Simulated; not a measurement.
# Which axis? Three views of ReNH₄O₄

ReNH₄O₄ in the tetragonal space group I4₁/a; a = 6.042 Å and c = 11.762 Å. Cell and atoms were relaxed with PBEsol with D3(BJ) dispersion.

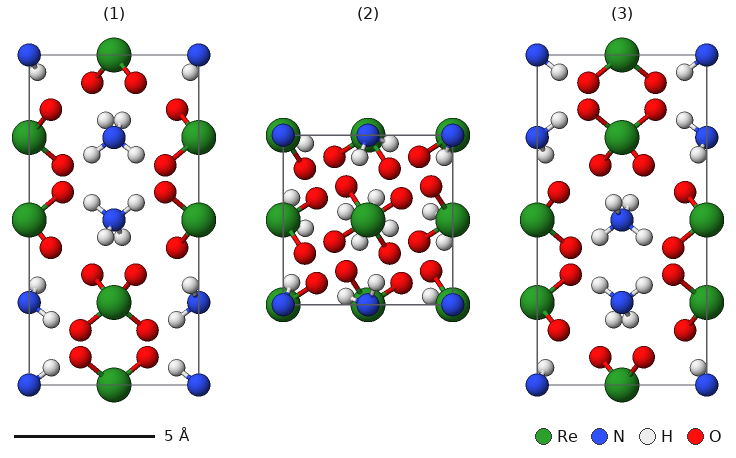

**Which panel looks down c?** Panel (2). Down c the outline of a tetragonal cell is a square, 6.04 Å on a side. The other two show rectangles of 6.04 by 11.76 Å.

Atoms that lie behind one another merge in such a view: the 55 balls drawn show at 47 places down a, 47 places down b and 41 places down c.

The run (cell relaxation, PBEsol-D3(BJ), ReH4NO4, 20 atoms, k-mesh 4×4×4, cutoff 420 eV) took 48 s on 4 threads of Arm Neoverse V1, shared host.
